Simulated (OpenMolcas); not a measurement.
Multiconfigurational calculation for Ni²⁺

- system: Ni²⁺, among 4 point charges of −2 e at 2.06 Å, square (D4h), whose field is part of the energies.
- method: state-averaged SS-CASPT2, IPEA shift 0.25, imaginary shift 0.1 hartree, closed shells 3s 3p correlated, active space 8 electrons in the shell 3d, basis ANO-RCC-VDZP, DKH2 scalar Hamiltonian, spin-orbit coupling by RASSI with atomic mean-field integrals (OpenMolcas)

**The input**
```
&GATEWAY
Coord
1

Ni 0.0 0.0 0.0
Basis=ANO-RCC-VDZP
Group=XYZ
NoMove
AngMom=0.0 0.0 0.0
AMFI
XField
2 Angstrom 0
2.060000 0.000000 0.000000 -2.000000
0.000000 2.060000 0.000000 -2.000000
&SEWARD
&RASSCF
FileOrb=start.orb
Symmetry=1
Spin=3
nActEl=8 0 0
Inactive=3 6
Ras2=5 0
CIRoot=10 10 1
SDav=10
CIMx=300
Iter=120 100
PrWF=0.3
OrbListing=Nothing
MaxOrb=0
>>> COPY $Project.JobIph JOB001
&RASSCF
FileOrb=start.orb
Symmetry=1
Spin=1
nActEl=8 0 0
Inactive=3 6
Ras2=5 0
CIRoot=15 15 1
SDav=15
CIMx=300
Iter=120 100
PrWF=0.3
OrbListing=Nothing
MaxOrb=0
>>> COPY $Project.JobIph JOB002
&RASSI
NrOfJobIphs=2 10 15
1 2 3 4 5 6 7 8 9 10
1 2 3 4 5 6 7 8 9 10 11 12 13 14 15
IphNames
JOB001
JOB002
EJob
SpinOrbit
DIPRint=1.0
SOCoupling=1000.0
Subsets=2
Property=9
'ANGMOM' 1 'ANGMOM' 2 'ANGMOM' 3 'MLTPL  1' 1 'MLTPL  1' 2 'MLTPL  1' 3
'AMFI' 1 'AMFI' 2 'AMFI' 3
SOProperty=3
'ANGMOM' 1 'ANGMOM' 2 'ANGMOM' 3
>>> COPY JOB001 $Project.JobIph
&CASPT2
Multistate=10 1 2 3 4 5 6 7 8 9 10
NoMult
Frozen=2 3
IPEA=0.25
Imaginary=0.1
MaxIter=60
WThr=0.0 0.3 0.05
PrWF=0.5
NoMix
>>> COPY JOB002 $Project.JobIph
&CASPT2
Multistate=15 1 2 3 4 5 6 7 8 9 10 11 12 13 14 15
NoMult
Frozen=2 3
IPEA=0.25
Imaginary=0.1
MaxIter=60
WThr=0.0 0.3 0.05
PrWF=0.5
NoMix
```

The file start.orb holds starting orbitals from an earlier step. A driver script formed the levels outside the program, from RASSI's spin-orbit matrix and the CASPT2 energies (for multi-state variants, the effective Hamiltonian), averaged over the components of each term or state. The log and the time are those of the CASPT2 step.

Command:
```bash
OMP_NUM_THREADS=1 MOLCAS_MEM=1689 MOLCAS_PROJECT=a pymolcas a.inp > a.log  # once for each step of the input, in one work folder
```

**Log (extracts)**
```
--- CASPT2 ---
Orbital specifications:
      -----------------------

      Symmetry species                           1   2
                                                ag  au
      Frozen orbitals                            2   3
      Inactive orbitals                          1   3
      Active orbitals                            5   0
      Secondary orbitals                         7  13
      Deleted orbitals                           0   0
      Number of basis functions                 15  19
Type of calculation                        SS-CASPT2
      Fock operator                              state-specific
      IPEA shift                                 0.25
      Real shift                                 0.00
      Imaginary shift                            0.10
      The input orbitals will be transformed to quasi-canonical
Reference energy:       -1522.3313797871
      E2 (Non-variational):      -0.4736578423
      Shift correction:          -0.0001453313
      E2 (Variational):          -0.4738031736
      Total energy:           -1522.8051829607
      Residual norm:              0.0000004855
      Reference weight:           0.93126
      Contributions to the CASPT2 correlation energy
      Active & Virtual Only:         -0.2382575938
      One Inactive Excited:          -0.1808187060
      Two Inactive Excited:          -0.0545815425
Reference energy:       -1522.3313797871
      E2 (Non-variational):      -0.4736578400
      Shift correction:          -0.0001453313
      E2 (Variational):          -0.4738031713
      Total energy:           -1522.8051829584
      Residual norm:              0.0000004855
      Reference weight:           0.93126
      Contributions to the CASPT2 correlation energy
      Active & Virtual Only:         -0.2382575917
      One Inactive Excited:          -0.1808187058
      Two Inactive Excited:          -0.0545815425
::    CASPT2 Root  1     Total energy:  -1522.80518296
::    CASPT2 Root  2     Total energy:  -1522.80518296
::    CASPT2 Root  3     Total energy:  -1522.80250493
::    CASPT2 Root  4     Total energy:  -1522.78609966
::    CASPT2 Root  5     Total energy:  -1522.78037771
::    CASPT2 Root  6     Total energy:  -1522.78037771
::    CASPT2 Root  7     Total energy:  -1522.76639771
::    CASPT2 Root  8     Total energy:  -1522.72191744
::    CASPT2 Root  9     Total energy:  -1522.67052908
::    CASPT2 Root 10     Total energy:  -1522.67052908
--- CASPT2 ---
Orbital specifications:
      -----------------------

      Symmetry species                           1   2
                                                ag  au
      Frozen orbitals                            2   3
      Inactive orbitals                          1   3
      Active orbitals                            5   0
      Secondary orbitals                         7  13
      Deleted orbitals                           0   0
      Number of basis functions                 15  19
Type of calculation                        SS-CASPT2
      Fock operator                              state-specific
      IPEA shift                                 0.25
      Real shift                                 0.00
      Imaginary shift                            0.10
      The input orbitals will be transformed to quasi-canonical
Reference energy:       -1522.2746563298
      E2 (Non-variational):      -0.4815519451
      Shift correction:          -0.0001441885
      E2 (Variational):          -0.4816961336
      Total energy:           -1522.7563524634
      Residual norm:              0.0000001209
      Reference weight:           0.93088
      Contributions to the CASPT2 correlation energy
      Active & Virtual Only:         -0.2424896494
      One Inactive Excited:          -0.1800753011
      Two Inactive Excited:          -0.0589869946
Reference energy:       -1522.2569646602
      E2 (Non-variational):      -0.4820715836
      Shift correction:          -0.0001455548
      E2 (Variational):          -0.4822171384
      Total energy:           -1522.7391817986
      Residual norm:              0.0000002845
      Reference weight:           0.93038
      Contributions to the CASPT2 correlation energy
      Active & Virtual Only:         -0.2421257696
      One Inactive Excited:          -0.1858979710
      Two Inactive Excited:          -0.0540478430
::    CASPT2 Root  1     Total energy:  -1522.75635246
::    CASPT2 Root  2     Total energy:  -1522.73918180
::    CASPT2 Root  3     Total energy:  -1522.74007057
::    CASPT2 Root  4     Total energy:  -1522.74007057
::    CASPT2 Root  5     Total energy:  -1522.72275299
::    CASPT2 Root  6     Total energy:  -1522.71678021
::    CASPT2 Root  7     Total energy:  -1522.70348479
::    CASPT2 Root  8     Total energy:  -1522.69485817
::    CASPT2 Root  9     Total energy:  -1522.69485817
::    CASPT2 Root 10     Total energy:  -1522.65698844
::    CASPT2 Root 11     Total energy:  -1522.65520461
::    CASPT2 Root 12     Total energy:  -1522.63108367
::    CASPT2 Root 13     Total energy:  -1522.63108366
::    CASPT2 Root 14     Total energy:  -1522.62477021
::    CASPT2 Root 15     Total energy:  -1522.53369853
```

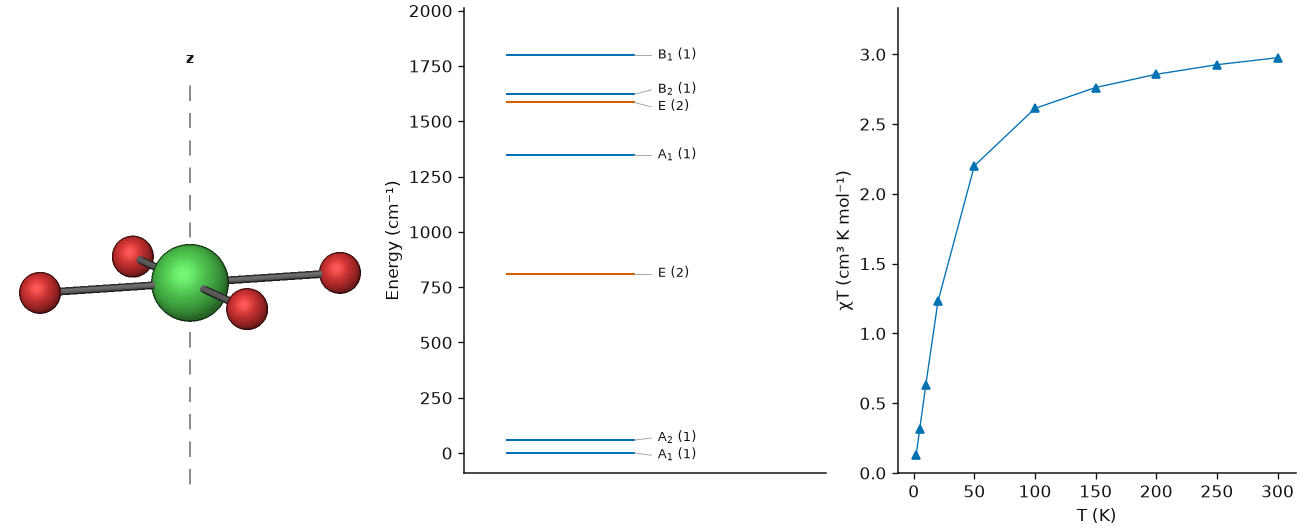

Fig. 1: Ni²⁺ (3d⁸) among 4 point charges of −2 e at 2.06 Å, arranged as: square (D4h), with its levels and susceptibility. Labels give the representation in O, Td, D4 or D3 as the site allows (double group for half-integer spin) where it could be assigned and, in brackets, the degeneracy; spin-free states, where drawn, share the zero of the spin-orbit levels. Powder susceptibility by Van Vleck's formula. The ground level is A₁, non-degenerate, 100 % from states of spin multiplicity 3. The next level lies at 59 cm⁻¹ (A₂). χT is 0.126 cm³ K mol⁻¹ at 2 K and 2.98 at 300 K, an effective moment of 4.88 μB.

**Key numbers**

- outcome: converged
- energy of the lowest spin-free term: −1522.80518 hartree
- energy of the lowest spin-orbit level: −1522.80976 hartree
- CASPT2 correlation energy: −0.4738 hartree
- largest spread among components of a term: 0.0 cm⁻¹
- lowest reference weight: 0.925
- hardware: 1 thread of Arm Neoverse V1, 24 GiB of memory available, shared host
- wall time: 1.8 s

**Remarks**

To bear in mind: point charges lack covalency, field too small at true ligand charges.
